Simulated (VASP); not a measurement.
# InSe: electron bands

InSe (space group P6̄m2, No. 187), with a = 4.101 Å and c = 18.290 Å. The bands below were computed with r²SCAN in VASP (7 × 7 × 2 k-points). Dots are the computed points. Zero is the top of the valence band.

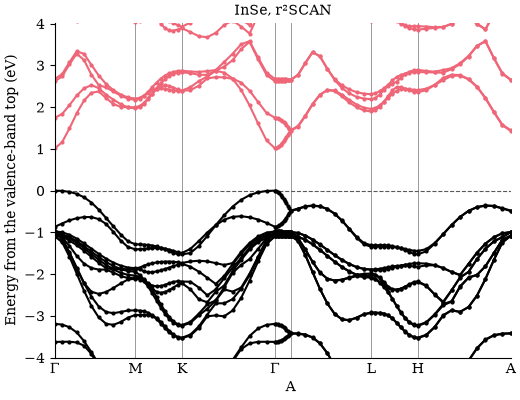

## Exercises

1. Where on the path does the valence band peak?
2. Where is the bottom of the conduction band?
3. Is the gap on this path direct, and how large is it?

## Answers

1. At Γ.
2. At Γ.
3. Direct, 1.01 eV.

The run leaves out spin–orbit coupling, which for In splits and shifts bands noticeably.

The run (VASP, SCF and bands, r2SCAN, InSe, 8 atoms, k-mesh 7×7×2, cutoff 400 eV) took 9.9 min on 8 MPI ranks of Intel Xeon Platinum 8488C (Sapphire Rapids), shared host.
